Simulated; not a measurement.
# YF3 (Pnma): the host for defect calculations

Aim: the runs on the perfect crystal YF3 (Pnma) that a defect calculation needs first.

Program: an electronic-structure code. Level of theory: plane-wave PAW DFT, PBEsol; relaxation of the host's cell and atoms, in the first sound run; inputs show where later runs differ. Results are calculated unless marked as measured.

## 1. The structure

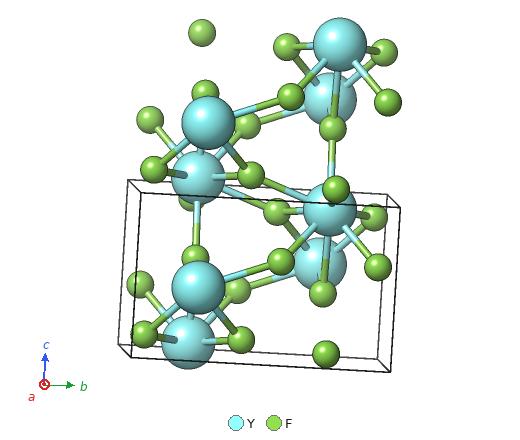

The cell as given, slightly off an axis (yttrium teal, fluorine green). 1×1×2 cells are drawn. Bonds to atoms that aren't drawn are left out.

Structure file:

```
Y F
1.0
     6.38818    0.00000    0.00000
     0.00000    6.85620    0.00000
     0.00000    0.00000    4.35540
Y F
4 12
Cartesian
  4.0298 5.1421 4.0797
  5.5524 1.7140 1.9020
  0.8358 5.1421 2.4534
  2.3583 1.7140 0.2757
  1.0575 2.9966 1.6610
  2.1366 3.8596 3.8387
  4.2516 0.4315 0.5167
  5.3307 6.4247 2.6944
  3.3336 1.7140 2.5522
  6.2487 5.1421 0.3745
  0.1395 1.7140 3.9809
  3.0546 5.1421 1.8032
  1.0575 0.4315 1.6610
  2.1366 6.4247 3.8387
  4.2516 2.9966 0.5167
  5.3307 3.8596 2.6944
```

## 2. Host cell relaxation

Cell and atoms are relaxed together, until forces and stress fall under their thresholds.

File cell/input.yaml:

```yaml
crystal:
  lattice:
    - [6.3881841, 0.0, 0.0]
    - [0.0, 6.8561961, 0.0]
    - [0.0, 0.0, 4.3553998]
  atoms:
    - { symbol: "Y", position: [0.63082763, 0.75, 0.93669724] }
    - { symbol: "Y", position: [0.86917237, 0.25, 0.43669724] }
    - { symbol: "Y", position: [0.13082763, 0.75, 0.56330276] }
    - { symbol: "Y", position: [0.36917237, 0.25, 0.06330276] }
    - { symbol: F, position: [0.16554485, 0.43706078, 0.38135667] }
    - { symbol: F, position: [0.33445515, 0.56293922, 0.88135667] }
    - { symbol: F, position: [0.66554485, 0.06293922, 0.11864333] }
    - { symbol: F, position: [0.83445515, 0.93706078, 0.61864333] }
    - { symbol: F, position: [0.52183381, 0.25, 0.58597858] }
    - { symbol: F, position: [0.97816619, 0.75, 0.08597858] }
    - { symbol: F, position: [0.02183381, 0.25, 0.91402142] }
    - { symbol: F, position: [0.47816619, 0.75, 0.41402142] }
    - { symbol: F, position: [0.16554485, 0.06293922, 0.38135667] }
    - { symbol: F, position: [0.33445515, 0.93706078, 0.88135667] }
    - { symbol: F, position: [0.66554485, 0.43706078, 0.11864333] }
    - { symbol: F, position: [0.83445515, 0.56293922, 0.61864333] }
basis:
  ecutwfc: 420
  xc_grid: 2
hamiltonian:
  xc: pbesol
kpoints:
  mp_grid: { grid: [5, 4, 7] }
scf:
  occupations: { method: fixed }
  max_iter: 100
relax:
  f_tol: 0.005
  max_steps: 60
  cell: {}
output:
  forces: true
  stress: true
checkpoint:
  write: "../cell.run"
  compress: false
  write_wavefunctions: false
  write_every: 100000
```

The run is started by

```
$ dft run input.yaml --threads 4 --pin off --max-ram 6594MiB --backend cpu --events-out ev --progress --plain --runs-dir out
```

Numbers of over 12 decimals in the logs are rounded to 6 here.

What it wrote:

```text
[... repeated set-up lines and file paths are left out, and long positions are rounded to six places ...]
Engine: dft, x86_64-unknown-linux-gnu
Pseudopotentials: kind: paw
Pseudopotential: Y, paw, valence charge 11, recommended cutoff 420 eV (normal), Y.paw
Pseudopotential: F, paw, valence charge 7, recommended cutoff 420 eV (normal), F.paw
Functional definition: PBEsol
  exchange = pbesol_x
  correlation = pbesol_c
Crystal: 16 atoms, lattice volume = 190.761 Å³
Basis set: ecut = 420 eV, 3721 PW (Γ), exchange–correlation on 90×96×60 points (8 copies of the dense FFT grid, shifted against one another)
Bands: 80, of which v1, the nominal top of the filled ones, is band 64 counted from 1 (63 counted from 0)
Symmetry: 8 space group operations
Space group: Pnma (ITA 62), of the structure as read, at distance tolerance 5.8e-5 Å
k-points: 36 of 140
Non-local potential: Y, projectors of the file, l = 0: 3, l = 1: 2, l = 2: 2, l = 3: 1
Non-local potential: F, projectors of the file, l = 0: 2, l = 1: 2, l = 2: 1
PAW form: soft (Blöchl's): semilocal exchange-correlation on the pseudo side does not see the compensation charge
PAW frozen core: Y, regenerated for the run's functional, and the local potential with it (the file was generated under x = pbe(κ = 0.804, μ = 0.219515), c = pbe(β = 0.066725))
PAW frozen core: F, regenerated for the run's functional, and the local potential with it (the file was generated under x = pbe(κ = 0.804, μ = 0.219515), c = pbe(β = 0.066725))
PAW one-centre angular grid: Y, 590 points (default); XC on 64 Gauss nodes
PAW one-centre angular grid: F, 110 points (default); XC on 64 Gauss nodes
Initial density: superposition of atomic densities (neutral atoms: chi_scale 0, normalization atom), corrected by the library's trained network
Initial wavefunctions: pseudopotential atomic-orbital guess
Functional: x = pbesol(κ = 0.804, μ = 0.123457), c = pbesol(β = 0.046)
SCF iter   1: F=—  HF=-24818.636596 eV  |F-HF|=—  |Δ(HF+E_count)|=         —  Δρ=1.74e-2  dr2=3.62e-1  ethr=1.77e-3  ⟨swp⟩=4.1  Hψ=8804  notcnv=0  defer=488
preconditioner: auto → Resta (q_TF=auto, 2.553 Å⁻¹)  ε∞=3.8  [insulator: Δε(μ)=7.608 eV  Ē_g=17.477 eV  n_scr=54 (ndim 8)  ℏωp=29.5 eV  f_vac=0.034  ε∞_Penn≈3.8]
SCF iter   2: F=—  HF=-24818.537132 eV  |F-HF|=—  |Δ(HF+E_count)|=   9.95e-2  Δρ=2.91e-3  dr2=4.89e-3  ethr=2.83e-4  ⟨swp⟩=2.0  Hψ=4543  notcnv=0  defer=497
SCF iter   3: F=—  HF=-24818.537656 eV  |F-HF|=—  |Δ(HF+E_count)|=   5.24e-4  Δρ=1.20e-3  dr2=1.27e-3  ethr=3.82e-6  ⟨swp⟩=2.0  Hψ=3929  notcnv=0  defer=432
automatic band count: iteration 3 solves 78 bands in place of 80: the levels show a gap, and the empty bands left out lie too high to hold charge; the band table lists the bands solved (type scf.n_extra_bands for more)
SCF iter   4: F=—  HF=-24818.538405 eV  |F-HF|=—  |Δ(HF+E_count)|=   7.50e-4  Δρ=2.10e-4  dr2=5.50e-5  ethr=9.94e-7  ⟨swp⟩=3.0  Hψ=4895  notcnv=0  defer=432
SCF iter   5: F=—  HF=-24818.538186 eV  |F-HF|=—  |Δ(HF+E_count)|=   2.19e-4  Δρ=6.95e-5  dr2=5.65e-6  ethr=4.29e-8  ⟨swp⟩=2.0  Hψ=3993  notcnv=0  defer=268
SCF iter   6: F=—  HF=-24818.538191 eV  |F-HF|=—  |Δ(HF+E_count)|=   4.99e-6  Δρ=1.25e-5  dr2=2.14e-7  ethr=4.42e-9  ⟨swp⟩=2.0  Hψ=4462  notcnv=0  defer=273
SCF iter   7: F=-24818.538192 eV  HF=-24818.538192 eV  |F-HF|=2.99e-8  |Δ(HF+E_count)|=   5.41e-7  Δρ=2.84e-6  dr2=2.05e-8  ethr=7.81e-11  ⟨swp⟩=4.0  Hψ=8611  notcnv=0
SCF 1 converged in 7 iterations: F = -24818.538192 eV  dr2 = 2.05e-8
  greatest PAW one-centre occupation: 0.993 electrons in one spin orbital (limit 2), on the Y atom at site 3 (counted from 0), in its partial waves of l = 0
relax step   1: F+E_penalty+E_count = -24818.53819198 eV  Δ(F+E_penalty+E_count) = +0.000e0 eV  max|allowed force component| = 4.708e-2 eV/Å  Δτ_max = 0.0000 Å  P = -1.506 GPa  Ω = 190.761 Å³  (7 SCF iters, dr2 threshold 1.00e-7 eV, accepted)
[... the SCF cycles and remarks between the steps are left out from here to the last step ...]
relax step   2: F+E_penalty+E_count = -24818.55976726 eV  Δ(F+E_penalty+E_count) = -2.158e-2 eV  max|allowed force component| = 1.191e-2 eV/Å  Δτ_max = 0.0035 Å  P = +0.379 GPa  Ω = 188.432 Å³  energy of the carried Pulay correction = +1.160e-2 eV  (5 SCF iters, dr2 threshold 1.60e-6 eV, accepted)
relax step   3: F+E_penalty+E_count = -24818.55839002 eV  Δ(F+E_penalty+E_count) = +1.377e-3 eV  max|allowed force component| = 1.199e-2 eV/Å  Δτ_max = 0.0025 Å  P = +0.039 GPa  Ω = 188.905 Å³  energy of the carried Pulay correction = +9.234e-3 eV  (5 SCF iters, dr2 threshold 5.08e-7 eV, accepted)
relax step   4: F+E_penalty+E_count = -24818.55756998 eV  Δ(F+E_penalty+E_count) = +8.200e-4 eV  max|allowed force component| = 1.111e-2 eV/Å  Δτ_max = 0.0144 Å  P = +0.005 GPa  Ω = 189.251 Å³  energy of the carried Pulay correction = +7.503e-3 eV  (6 SCF iters, dr2 threshold 3.57e-8 eV, accepted)
relax step   5: F+E_penalty+E_count = -24818.55782173 eV  Δ(F+E_penalty+E_count) = -2.518e-4 eV  max|allowed force component| = 1.829e-3 eV/Å  Δτ_max = 0.0023 Å  P = -0.001 GPa  Ω = 189.238 Å³  energy of the carried Pulay correction = +7.569e-3 eV  (5 SCF iters, dr2 threshold 4.95e-8 eV, accepted)
relax step   6: F+E_penalty+E_count = -24818.55104115 eV  Δ(F+E_penalty+E_count) = +6.781e-3 eV  max|allowed force component| = 2.030e-3 eV/Å  Δτ_max = 0.0000 Å  P = -0.078 GPa  Ω = 189.238 Å³  stress off target by 1.56e-1 GPa  SCF on the basis re-selected at this cell (its energy is not comparable with the rows above)  (6 SCF iters)
relax step   7: F+E_penalty+E_count = -24818.55138082 eV  Δ(F+E_penalty+E_count) = -3.397e-4 eV  max|allowed force component| = 8.610e-4 eV/Å  Δτ_max = 0.0015 Å  P = +0.000 GPa  Ω = 189.180 Å³  energy of the carried Pulay correction = +2.463e-4 eV  (5 SCF iters, dr2 threshold 6.09e-8 eV, accepted)
iter 1 solved again at ethr=1.35e-8 eV; its pass at ethr=3.10e-3 eV (dr2=1.73e-5 eV) is discarded
SCF iter   1: F=—  HF=-24818.551317 eV  |F-HF|=—  |Δ(HF+E_count)|=         —  Δρ=1.23e-5  dr2=4.70e-8  ethr=1.35e-8  ⟨swp⟩=4.0  Hψ=16718  notcnv=0  defer=504
SCF iter   2: F=—  HF=-24818.551032 eV  |F-HF|=—  |Δ(HF+E_count)|=   2.85e-4  Δρ=6.33e-6  dr2=1.27e-8  ethr=3.67e-11  ⟨swp⟩=2.7  Hψ=4995  notcnv=0  defer=486
SCF iter   3: F=—  HF=-24818.551032 eV  |F-HF|=—  |Δ(HF+E_count)|=   2.71e-8  Δρ=2.32e-6  dr2=4.81e-9  ethr=9.89e-12  ⟨swp⟩=2.0  Hψ=4714  notcnv=0  defer=486
SCF iter   4: F=—  HF=-24818.551032 eV  |F-HF|=—  |Δ(HF+E_count)|=  9.60e-10  Δρ=5.15e-7  dr2=3.29e-10  ethr=3.76e-12  ⟨swp⟩=2.0  Hψ=3817  notcnv=0  defer=486
SCF iter   5: F=-24818.551032 eV  HF=-24818.551032 eV  |F-HF|=2.18e-11  |Δ(HF+E_count)|=  1.31e-10  Δρ=1.66e-7  dr2=4.02e-11  ethr=1.00e-12  ⟨swp⟩=4.0  Hψ=8673  notcnv=0
SCF 8 converged in 5 iterations: F = -24818.551032 eV  dr2 = 4.02e-11
relax step   8: F+E_penalty+E_count = -24818.55103245 eV  Δ(F+E_penalty+E_count) = +3.484e-4 eV  max|allowed force component| = 8.525e-4 eV/Å  Δτ_max = 0.0000 Å  P = -0.001 GPa  Ω = 189.180 Å³  stress off target by 1.46e-2 GPa  SCF on the basis re-selected at this cell (its energy is not comparable with the rows above)  (5 SCF iters)
basis re-selected at this cell: Δ(F+E_penalty+E_count) = +3.484e-4 eV, ΔP = -0.001 GPa vs the last step (what re-selecting the basis moved, of the pressure what is left beyond the Pulay correction that the steps carried, after the strain that the cell walked [...]
SCF converged after 5 iterations
Free energy (F): -24818.551032 eV
Harris-Foulkes:  -24818.551032 eV  (|F-HF|=2.18e-11)
Internal energy: -24818.551032 eV  (E = F + TS)
E sigma→0 (E₀):  -24818.551032 eV
Fermi energy:    5.552142 eV
--- Per-component energies (eV) ---
  E_band       = -638.221660
  E_kinetic    = 3700.245643
  E_local      = -8157.633420  (includes V_loc(G=0)·N_el)
  E_nonlocal   = 1089.016236
  E_hartree    = 2879.555083
  E_xc         = -1638.159468
  E_vxc        = -2020.021641  (∫ρ·V_xc dr)
  E_paw        = -13418.314583  (= ΣΔE_a)
  E_vpaw       = -1008.963059  (= ΣTr[D̂ρ^β])
  E_aug_tail   = 0.024577  (compensation charges beyond the density's cutoff)
  E_ewald      = -9274.389503
  E_core_change = 1.104403  (= ΣΔE_core)
  E_smearing   = -0.000000  (= −TS)
  E_closure    = -0.000000  (closes the sum)
  Σ components = -24818.551032   (vs F -24818.551032, Δ=0.00e0)
--- Forces (eV/Å), atoms counted from 1 ---
  atom   1  Y      0.00085247     0.00000000    -0.00018298
  atom   2  Y     -0.00085247     0.00000000    -0.00018298
  atom   3  Y      0.00085247     0.00000000     0.00018298
  atom   4  Y     -0.00085247     0.00000000     0.00018298
  atom   5  F     -0.00001092    -0.00026605    -0.00004932
  atom   6  F      0.00001092     0.00026605    -0.00004932
  atom   7  F     -0.00001092     0.00026605     0.00004932
  atom   8  F      0.00001092    -0.00026605     0.00004932
  atom   9  F      0.00055343    -0.00000000     0.00006503
  atom  10  F     -0.00055343     0.00000000     0.00006503
  atom  11  F      0.00055343     0.00000000    -0.00006503
  atom  12  F     -0.00055343    -0.00000000    -0.00006503
  atom  13  F     -0.00001092     0.00026605    -0.00004932
  atom  14  F      0.00001092    -0.00026605    -0.00004932
  atom  15  F     -0.00001092    -0.00026605     0.00004932
  atom  16  F      0.00001092     0.00026605     0.00004932
  max |Σ_I F_I| component: 1.90e-19 eV/Å
--- Stress (GPa, compression-positive) ---
       -0.014629       0.000000       0.000000
        0.000000      -0.002217       0.000000
        0.000000       0.000000       0.012869
  P = ⅓ Tr σ = -0.0013 GPa (-0.013 kbar)
--- Relaxed structure (6 steps of the walk, 6 accepted, 2 SCFs on fresh bases) ---
  F+E_penalty+E_count = -24818.55103245 eV   max|allowed force component| = 8.525e-4 eV/Å   (the final SCF, on the basis selected at the relaxed cell)
  cell:  # Å, volume = 189.1801 Å³
    - [6.331036, 0.0, 0.0]
    - [0.0, 6.839362, 0.0]
    - [0.0, 0.0, 4.369031]
  atoms:
    - { symbol: Y, position: [0.630901, 0.75, 0.938655] }
    - { symbol: Y, position: [0.869099, 0.25, 0.438655] }
    - { symbol: Y, position: [0.130901, 0.75, 0.561345] }
    - { symbol: Y, position: [0.369099, 0.25, 0.061345] }
    - { symbol: F, position: [0.165059, 0.436858, 0.378009] }
    - { symbol: F, position: [0.334941, 0.563142, 0.878009] }
    - { symbol: F, position: [0.665059, 0.063142, 0.121991] }
    - { symbol: F, position: [0.834941, 0.936858, 0.621991] }
    - { symbol: F, position: [0.523104, 0.25, 0.589451] }
    - { symbol: F, position: [0.976896, 0.75, 0.089451] }
    - { symbol: F, position: [0.023104, 0.25, 0.910549] }
    - { symbol: F, position: [0.476896, 0.75, 0.410549] }
    - { symbol: F, position: [0.165059, 0.063142, 0.378009] }
    - { symbol: F, position: [0.334941, 0.936858, 0.878009] }
    - { symbol: F, position: [0.665059, 0.436858, 0.121991] }
    - { symbol: F, position: [0.834941, 0.563142, 0.621991] }
```

Elapsed: 47 s, on 4 threads of Intel Xeon Platinum 8375C at 2.90GHz (Ice Lake), shared host; peak memory 0.92 GiB.

The steps of the relaxation:

```csv
step,energy less that of the first step (eV),largest force component (eV/Å),pressure (GPa),volume (Å³)
1,0.0000,0.0471,-1.51,190.76
2,-0.0216,0.0119,0.38,188.43
3,-0.0202,0.0120,0.04,188.90
4,-0.0194,0.0111,0.01,189.25
5,-0.0196,0.0018,0.00,189.24
6,-0.0128,0.0020,-0.08,189.24
7,-0.0132,0.0009,0.00,189.18
8*,-0.0128,0.0009,0.00,189.18
```

Relaxation steps marked * repeat the geometry before them on a plane-wave basis chosen anew for their cell, so energy and pressure can jump there. The log counts 2 steps on a newly chosen plane-wave basis, not all of them marked here; energy and pressure can jump at such steps.

Forces are held to the 8 operations that the run works with; a distortion that breaks them can't arise in this run.

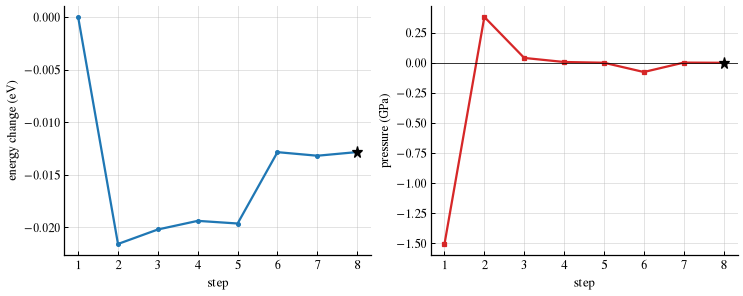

Energy and pressure along the relaxation. Stars mark steps on a basis chosen anew.

```csv
"conventional cell, symmetrised",before,after,change
a (Å),6.388,6.331,-0.9 %
b (Å),6.856,6.839,-0.2 %
c (Å),4.355,4.369,+0.3 %
volume (Å³/atom),11.92,11.82,-0.8 %
```

The atoms that moved most (Å, as changes of fractional coordinates times the final cell):

```csv
atom,dx,dy,dz,length
F9,0.008,0.000,0.015,0.017
F11,0.008,0.000,-0.015,0.017
F12,-0.008,0.000,-0.015,0.017
F10,-0.008,0.000,0.015,0.017
F5,-0.003,-0.001,-0.015,0.015
F13,-0.003,0.001,-0.015,0.015
F15,-0.003,-0.001,0.015,0.015
F7,-0.003,0.001,0.015,0.015
```

The relaxed structure:

```
Y F
1.0
     6.33104    0.00000    0.00000
     0.00000    6.83936    0.00000
     0.00000    0.00000    4.36903
Y F
4 12
Cartesian
  3.9943 5.1295 4.1010
  5.5023 1.7098 1.9165
  0.8287 5.1295 2.4525
  2.3368 1.7098 0.2680
  1.0450 2.9878 1.6515
  2.1205 3.8515 3.8360
  4.2105 0.4319 0.5330
  5.2860 6.4075 2.7175
  3.3118 1.7098 2.5753
  6.1848 5.1295 0.3908
  0.1463 1.7098 3.9782
  3.0192 5.1295 1.7937
  1.0450 0.4319 1.6515
  2.1205 6.4075 3.8360
  4.2105 2.9878 0.5330
  5.2860 3.8515 2.7175
```

Numbers from this step:

| Property | Result |
| --- | --- |
| pressure | -0.001326 GPa |

The relaxation ends with a largest force component of 8.5e-4 eV/Å and a pressure of 0.00 GPa.

(Part 1 of 2 ends here.)

[Logs are printed without paths, hosts, clocks, repeated set-up lines and the standing remarks that a program may print on its own settings, such as how far it seeks lower states.]

[Hosts, paths, dates, database ids (printed as entryN), source tags and the programs' standing remarks are cut or masked in the printed files.]

[Runs of the host that timed out are not shown.]

[For some hosts the program warned that the k-mesh of the response run may be too coarse for force constants and the static dielectric constant; such warnings are not always shown.]
